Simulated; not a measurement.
Run report: Zn₁₆CuO₁₆, geometry relaxation (part 1 of 3)

The run: geometry relaxation of Zn₁₆CuO₁₆ (defect cell, 33 atoms in the cell). Method and program: DFT PBE, scalar-relativistic, plane waves, PAW, spin-polarised.

The structure derives from a Materials Project entry. It belongs to a series of runs on one base structure; here: Cu interstitial, charge +0, atoms relaxed at the host's cell, started again with a moment of 3 μB. Figures and captions count atoms from 1; the log counts them from 0 in places.

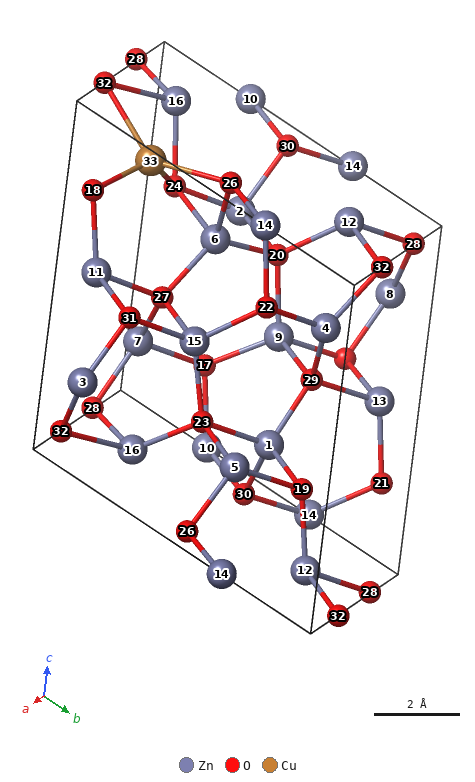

**Figure 1.** The structure as given in the input (ball-and-stick view of the cell of the calculation, seen slightly off an axis; atoms are numbered from 1 in the order of the input). An atom can appear more than once, as a periodic image.

## Results in brief

```csv
quantity,value
outcome,converged
electrons treated,307
free energy,−68811.0337 eV
Fermi energy,9.190 eV
gap on the k-point mesh,none (metallic)
net moment of the cell,0.25 μB
integrated absolute moment,0.26 μB
final volume,412.58 Å³
largest force (length of the vector) at the end,0.009 eV/Å
hardware,"4 threads of Intel Xeon (Granite Rapids), 32 GiB of memory available, shared host"
wall time,24 s (CPU time 86 s)
peak memory,1.8 GiB
```

## Notes

Warnings of the run: some starting moments were not kept.

## Input file
```yaml
crystal:
  lattice:
    - [-5.6084659105, -5.6084659105, 0.0]
    - [-5.6084659105, 5.6084659105, 0.0]
    - [5.6084659105, 0.0, -6.5582403638]
  atoms:
    - { symbol: Zn, position: [0.4482640356, 0.6362139994, 0.2558270155] }
    - { symbol: Zn, position: [0.1948142895, 0.3754685404, 0.7466054437] }
    - { symbol: Zn, position: [0.9423636316, 0.1209028148, 0.2464607195] }
    - { symbol: Zn, position: [0.6846901555, 0.8389581959, 0.7388273667] }
    - { symbol: Zn, position: [0.8040970879, 0.6255579047, 0.2464607195] }
    - { symbol: Zn, position: [0.5541372113, 0.3998691709, 0.7388273667] }
    - { symbol: Zn, position: [0.3075629798, 0.119613016, 0.2558270155] }
    - { symbol: Zn, position: [0.0517911541, 0.8711369033, 0.7466054437] }
    - { symbol: Zn, position: [0.2387860006, 0.5674370202, 0.4941729845] }
    - { symbol: Zn, position: [0.0360418041, 0.3208627887, 0.0111726333] }
    - { symbol: Zn, position: [0.7540971852, 0.0709029121, 0.5035392805] }
    - { symbol: Zn, position: [0.4995314596, 0.8232088459, 0.0033945563] }
    - { symbol: Zn, position: [0.2494420953, 0.9326363684, 0.5035392805] }
    - { symbol: Zn, position: [0.0038630967, 0.6801857105, 0.0033945563] }
    - { symbol: Zn, position: [0.755386984, 0.4267359644, 0.4941729845] }
    - { symbol: Zn, position: [0.4751308291, 0.1903098445, 0.0111726333] }
    - { symbol: O, position: [0.1303848368, 0.3036500045, 0.2537375503] }
    - { symbol: O, position: [0.8754820079, 0.0573252575, 0.7527462682] }
    - { symbol: O, position: [0.6270599725, 0.8112149856, 0.2514217375] }
    - { symbol: O, position: [0.3709337489, 0.5640949711, 0.7494597938] }
    - { symbol: O, position: [0.124361765, 0.940206752, 0.2514217375] }
    - { symbol: O, position: [0.8785260449, 0.6853648227, 0.7494597938] }
    - { symbol: O, position: [0.6233527135, 0.4500875458, 0.2537375503] }
    - { symbol: O, position: [0.3772642603, 0.1954210107, 0.7527462682] }
    - { symbol: O, position: [0.0637850144, 0.750638235, 0.4985782625] }
    - { symbol: O, position: [0.8176747425, 0.4977357397, -0.0027462682] }
    - { symbol: O, position: [0.5713499955, 0.2516472865, 0.4962624497] }
    - { symbol: O, position: [0.3109050289, -0.0035260449, 0.0005402062] }
    - { symbol: O, position: [0.4249124542, 0.7446151632, 0.4962624497] }
    - { symbol: O, position: [0.1896351773, 0.5040662511, 0.0005402062] }
    - { symbol: O, position: [0.934793248, 0.2479400275, 0.4985782625] }
    - { symbol: O, position: [0.6795789893, -0.0004820079, -0.0027462682] }
    - { symbol: Cu, position: [0.6875, 0.1875, 0.875], spin: 3.0 }
  host:
    lattice:
      - [5.6084659105, 0.0, 0.0]
      - [0.0, 5.6084659105, 0.0]
      - [0.0, 0.0, 3.2791201819]
    atoms:
      - { symbol: Zn, position: [0.1816771471, 0.1816771471, 0.5] }
      - { symbol: Zn, position: [0.8183228529, 0.8183228529, 0.5] }
      - { symbol: Zn, position: [0.6816771471, 0.3183228529, 0.0] }
      - { symbol: Zn, position: [0.3183228529, 0.6816771471, 0.0] }
      - { symbol: O, position: [0.8184281455, 0.1815718545, 0.5] }
      - { symbol: O, position: [0.1815718545, 0.8184281455, 0.5] }
      - { symbol: O, position: [0.6815718545, 0.6815718545, 0.0] }
      - { symbol: O, position: [0.3184281455, 0.3184281455, 0.0] }
basis:
  ecutwfc: 420
  xc_grid: 2
kpoints:
  mp_grid: { grid: [2, 2, 2], shift: [0.0, 0.0, 0.0] }
hamiltonian:
  xc: pbe
scf:
  occupations: { method: gaussian, width: 0.01 }
output:
  forces: true
  stress: false
  eigenvalues: true
  populations: true
  charged_corrections:
    defect_position: [0.6875, 0.1875, 0.875]
    epsilon: [[10.5734, 0.0, 0.0], [0.0, 10.5734, 0.0], [0.0, 0.0, 9.4013]]
  write_density: true
  write_potential: true
  elf: true
  volumetric_format: npy
magnetization:
  spin_polarized: true
relax:
  adjacent_minimum: "off"
  f_tol: 0.025
  max_steps: 45
```

Command:
```bash
dft run input.yaml --threads 4 --pin off --max-ram 10240MiB --backend cpu --events-out ev --progress --plain --runs-dir out
```

## What the program printed
```
Engine: dft, x86_64-unknown-linux-gnu
Pseudopotentials: kind: paw
Pseudopotential: Zn, paw, valence charge 12, recommended cutoff 420 eV (normal), Zn.paw
Pseudopotential: O, paw, valence charge 6, recommended cutoff 420 eV (normal), O.paw
Pseudopotential: Cu, paw, valence charge 19, recommended cutoff 420 eV (normal), Cu.paw
Functional definition: PBE
  parameter kappa = 0.804
  parameter beta = 0.06672455060314922
  exchange = pbe_x(kappa = kappa, mu = beta*pi^2/3)
  correlation = pbe_c(beta = beta)
Crystal: 33 atoms, lattice volume = 412.577 Å³
Basis set: ecut = 420 eV, 8089 PW (Γ), exchange–correlation on 108×108×120 points (8 copies of the dense FFT grid, shifted against one another)
Bands: 188, of which v1, the nominal top of the filled ones, is band 154 counted from 1 (153 counted from 0)
Symmetry: 4 space group operations
Space group: I-4 (ITA 82), of the structure as read, at distance tolerance 7.4e-5 Å
Magnetic group: BNS 82.39 (UNI 699), of the structure as read, at distance tolerance 7.4e-5 Å
k-points: 4 of 8
Non-local potential: Zn, projectors of the file, l = 0: 2, l = 1: 2, l = 2: 3, l = 3: 1
Non-local potential: O, projectors of the file, l = 0: 2, l = 1: 2, l = 2: 1
Non-local potential: Cu, projectors of the file, l = 0: 3, l = 1: 2, l = 2: 3, l = 3: 1
PAW form: soft (Blöchl's): semilocal exchange-correlation on the pseudo side does not see the compensation charge
PAW one-centre angular grid: Zn, 590 points (default); XC on 64 Gauss nodes
PAW one-centre angular grid: O, 110 points (default); XC on 64 Gauss nodes
PAW one-centre angular grid: Cu, 590 points (default); XC on 64 Gauss nodes
Initial density: superposition of atomic densities (chi_scale 0.1, normalization cell, long waves kept (reshape's long-wave potential 0.17 eV rms))
Starting moments: Σ|m| = 3 μB on 1 of 33 sites
Initial wavefunctions: pseudopotential atomic-orbital guess
Functional: x = pbe(κ = 0.804, μ = 0.2195149727645171), c = pbe(β = 0.06672455060314922)
SCF iter   1: F=—  HF=-68816.761127 eV  |F-HF|=—  |Δ(HF+E_count)|=         —  Δρ=9.34e-2 (↑7.32e-2 ↓9.34e-2)  dr2=2.32e1  dr2_m=1.76e1  M=0.500 μB ∫|m|=0.538 μB  β_m=0.30  ethr=3.10e-3  ⟨swp⟩=5.5  Hψ=5325  notcnv=0  defer=19
preconditioner: auto → Resta (q_TF=auto, 2.597 Å⁻¹)  ε∞=6.5  [insulator: Δε(μ)=0.065 eV  Ē_g=13.463 eV  σ=0.010 eV  W_gap=0.75  n_scr=128 (ndim 8)  ℏωp=31.6 eV  f_vac=0.010  D(μ)=22.47/eV (n_scr^D=202)  ε∞_Penn≈6.5]
spin=Collinear: Resta preconditioning applied to the charge; magnetization (m = ρ↑ − ρ↓) channel mixes plain (no charge-response kernel on spin).
SCF iter   2: F=—  HF=-68812.260485 eV  |F-HF|=—  |Δ(HF+E_count)|=    4.50e0  Δρ=5.53e-2 (↑5.29e-2 ↓5.53e-2)  dr2=7.08e0  dr2_m=8.70e0  M=0.469 μB ∫|m|=0.518 μB  β_m=0.30  ethr=3.10e-3  ⟨swp⟩=2.0  Hψ=2852  notcnv=0  defer=228
SCF iter   3: F=—  HF=-68810.831798 eV  |F-HF|=—  |Δ(HF+E_count)|=    1.43e0  Δρ=3.57e-2 (↑3.57e-2 ↓3.55e-2)  dr2=1.16e0  dr2_m=4.56e0  M=0.250 μB ∫|m|=0.338 μB  β_m=0.30  ethr=2.31e-3  ⟨swp⟩=2.9  Hψ=2750  notcnv=0  defer=228
SCF iter   4: F=—  HF=-68810.627281 eV  |F-HF|=—  |Δ(HF+E_count)|=   2.05e-1  Δρ=2.67e-2 (↑2.67e-2 ↓2.38e-2)  dr2=1.94e-1  dr2_m=2.37e0  M=0.250 μB ∫|m|=0.319 μB  β_m=0.30  ethr=3.77e-4  ⟨swp⟩=2.4  Hψ=2448  notcnv=0  defer=228
SCF iter   5: F=—  HF=-68810.856648 eV  |F-HF|=—  |Δ(HF+E_count)|=   2.29e-1  Δρ=1.94e-2 (↑1.94e-2 ↓1.77e-2)  dr2=7.47e-2  dr2_m=1.27e0  M=0.250 μB ∫|m|=0.298 μB  β_m=0.30  ethr=6.31e-5  ⟨swp⟩=2.1  Hψ=2877  notcnv=0  defer=228
SCF iter   6: F=—  HF=-68810.942234 eV  |F-HF|=—  |Δ(HF+E_count)|=   8.56e-2  Δρ=1.36e-2 (↑1.34e-2 ↓1.36e-2)  dr2=5.81e-3  dr2_m=6.88e-1  M=0.250 μB ∫|m|=0.280 μB  β_m=0.30  ethr=2.43e-5  ⟨swp⟩=2.1  Hψ=2530  notcnv=0  defer=228
SCF iter   7: F=—  HF=-68810.979951 eV  |F-HF|=—  |Δ(HF+E_count)|=   3.77e-2  Δρ=1.04e-2 (↑9.52e-3 ↓1.04e-2)  dr2=3.38e-3  dr2_m=3.76e-1  M=0.250 μB ∫|m|=0.268 μB  β_m=0.30  ethr=1.89e-6  ⟨swp⟩=2.0  Hψ=2778  notcnv=0  defer=228
Mixer restart at iter 7: flushing history
spin-set hold released at iteration 7 (site moments contracting): the magnetisation degrees of freedom join the quasi-Newton model from the next iteration; the mixer history was flushed
SCF iter   8: F=—  HF=-68811.003604 eV  |F-HF|=—  |Δ(HF+E_count)|=   2.37e-2  Δρ=7.65e-3 (↑7.07e-3 ↓7.65e-3)  dr2=1.65e-3  dr2_m=2.05e-1  M=0.250 μB ∫|m|=0.262 μB  β_m=0.65  ethr=1.10e-6  ⟨swp⟩=2.0  Hψ=2539  notcnv=0  defer=228
SCF iter   9: F=—  HF=-68811.034351 eV  |F-HF|=—  |Δ(HF+E_count)|=   3.07e-2  Δρ=6.55e-4 (↑5.06e-4 ↓6.55e-4)  dr2=3.44e-3  dr2_m=6.05e-5  M=0.249 μB ∫|m|=0.253 μB  β_m=0.57  ethr=5.38e-7  ⟨swp⟩=3.0  Hψ=2594  notcnv=0  defer=228
SCF iter  10: F=—  HF=-68811.033800 eV  |F-HF|=—  |Δ(HF+E_count)|=   5.51e-4  Δρ=3.46e-4 (↑3.46e-4 ↓2.90e-4)  dr2=8.99e-4  dr2_m=2.55e-5  M=0.249 μB ∫|m|=0.254 μB  β_m=0.52  ethr=5.38e-7  ⟨swp⟩=2.6  Hψ=3017  notcnv=0  defer=228
SCF iter  11: F=—  HF=-68811.033663 eV  |F-HF|=—  |Δ(HF+E_count)|=   1.37e-4  Δρ=1.42e-4 (↑1.42e-4 ↓8.41e-5)  dr2=1.10e-4  dr2_m=1.13e-5  M=0.250 μB ∫|m|=0.254 μB  β_m=0.69  ethr=2.93e-7  ⟨swp⟩=2.0  Hψ=2503  notcnv=0  defer=228
SCF iter  12: F=—  HF=-68811.033710 eV  |F-HF|=—  |Δ(HF+E_count)|=   4.65e-5  Δρ=1.04e-4 (↑1.04e-4 ↓7.32e-5)  dr2=8.19e-5  dr2_m=2.51e-6  M=0.250 μB ∫|m|=0.254 μB  β_m=0.61  ethr=3.57e-8  ⟨swp⟩=2.0  Hψ=2424  notcnv=0  defer=228
SCF iter  13: F=—  HF=-68811.033703 eV  |F-HF|=—  |Δ(HF+E_count)|=   6.77e-6  Δρ=3.09e-5 (↑3.09e-5 ↓2.12e-5)  dr2=8.55e-6  dr2_m=2.45e-7  M=0.250 μB ∫|m|=0.254 μB  β_m=0.81  ethr=5.09e-9  ⟨swp⟩=14.8  Hψ=14528  notcnv=0
SCF iter  14: F=-68811.033708 eV  HF=-68811.033708 eV  |F-HF|=3.17e-7  |Δ(HF+E_count)|=   4.83e-6  Δρ=1.16e-5 (↑1.14e-5 ↓1.16e-5)  dr2=1.68e-6  dr2_m=5.66e-9  M=0.250 μB ∫|m|=0.254 μB  ethr=2.78e-9  ⟨swp⟩=9.9  Hψ=11339  notcnv=0
SCF 1 converged in 14 iterations: F = -68811.033708 eV  dr2 = 1.68e-6
  greatest PAW one-centre occupation: 1.000 electrons in one spin orbital (limit 2), on the Cu atom at site 32 (counted from 0), in its partial waves of l = 0
relax step   1: F+E_penalty+E_count = -68811.03370775 eV  Δ(F+E_penalty+E_count) = +0.000e0 eV  max|allowed force component| = 8.754e-3 eV/Å  Δτ_max = 0.0000 Å  (14 SCF iters, dr2 threshold 1.56e-5 eV, accepted)
Initial density: handed on by an earlier stage of this run
Starting moments: Σ|m| = 3 μB on 1 of 33 sites; this step starts from the density that it was given
Initial wavefunctions: those handed on with the density
iter 1 solved again at ethr=5.48e-10 eV; its pass at ethr=3.10e-3 eV (dr2=1.68e-6 eV) is discarded
SCF iter   1: F=—  HF=-68811.033708 eV  |F-HF|=—  |Δ(HF+E_count)|=         —  Δρ=1.16e-5 (↑1.14e-5 ↓1.16e-5)  dr2=1.68e-6  dr2_m=5.66e-9  M=0.250 μB ∫|m|=0.254 μB  β_m=0.30  ethr=5.48e-10  ⟨swp⟩=1.0  Hψ=3536  notcnv=0
preconditioner: auto → Resta (q_TF=auto, 2.597 Å⁻¹)  ε∞=7.6  [insulator: Δε(μ)=0.081 eV  Ē_g=12.276 eV  σ=0.010 eV  W_gap=0.50  n_scr=128 (ndim 8)  ℏωp=31.6 eV  f_vac=0.062  D(μ)=28.25/eV (n_scr^D=298)  ε∞_Penn≈7.6]
spin=Collinear: Resta preconditioning applied to the charge; magnetization (m = ρ↑ − ρ↓) channel mixes plain (no charge-response kernel on spin).
SCF iter   2: F=—  HF=-68811.033708 eV  |F-HF|=—  |Δ(HF+E_count)|=   1.33e-8  Δρ=5.41e-6 (↑5.41e-6 ↓5.18e-6)  dr2=5.32e-7  dr2_m=3.78e-9  M=0.250 μB ∫|m|=0.254 μB  β_m=0.41  ethr=5.47e-10  ⟨swp⟩=2.0  Hψ=1570  notcnv=0
SCF iter   3: F=—  HF=-68811.033708 eV  |F-HF|=—  |Δ(HF+E_count)|=   2.71e-7  Δρ=4.10e-6 (↑3.45e-6 ↓4.10e-6)  dr2=3.23e-7  dr2_m=1.77e-9  M=0.250 μB ∫|m|=0.254 μB  β_m=0.49  ethr=1.73e-10  ⟨swp⟩=2.0  Hψ=2496  notcnv=0
SCF iter   4: F=—  HF=-68811.033709 eV  |F-HF|=—  |Δ(HF+E_count)|=   1.68e-7  Δρ=2.45e-6 (↑2.45e-6 ↓2.04e-6)  dr2=1.16e-7  dr2_m=5.02e-10  M=0.250 μB ∫|m|=0.254 μB  β_m=0.54  ethr=1.05e-10  ⟨swp⟩=2.0  Hψ=2504  notcnv=0
SCF iter   5: F=-68811.033709 eV  HF=-68811.033709 eV  |F-HF|=1.35e-9  |Δ(HF+E_count)|=   1.11e-7  Δρ=8.90e-7 (↑8.61e-7 ↓8.90e-7)  dr2=1.16e-8  dr2_m=2.95e-11  M=0.250 μB ∫|m|=0.254 μB  ethr=3.26e-11  ⟨swp⟩=8.0  Hψ=9601  notcnv=0
the starting moments were not kept: the SCF closed with an absolute magnetisation of 2.5e-1 μB, where they sum to 3 μB in size (1 site). That is at most 0.1 of that sum.
SCF 2 converged in 5 iterations: F = -68811.033709 eV  dr2 = 1.16e-8
relax step   2: F+E_penalty+E_count = -68811.03370863 eV  Δ(F+E_penalty+E_count) = -8.782e-7 eV  max|allowed force component| = 8.738e-3 eV/Å  Δτ_max = 0.0000 Å  (5 SCF iters, accepted)
```

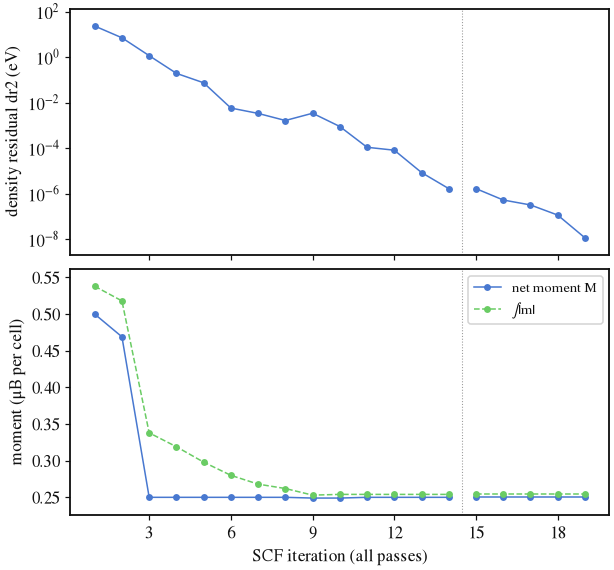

**Figure 2.** Convergence of the self-consistent field: density residual dr2 and magnetic moment against the SCF iteration. The dotted lines part the SCF passes of the relaxation: geometry steps, rejected trials and re-solves on a re-selected basis. The passes take 14 and 5 iterations. The net moment goes from 0.5 to 0.2 μB per cell.

```
SCF converged after 5 iterations
Magnetization: 0.2499 μB (153.6249 up, 153.3751 down)
Absolute magnetization: 0.2587 μB (∫|ρ↑−ρ↓|, with the PAW one-centre terms)
Spin contamination: 0.0000 ħ² per cell (⟨S²⟩ above its minimum at these occupations)
```
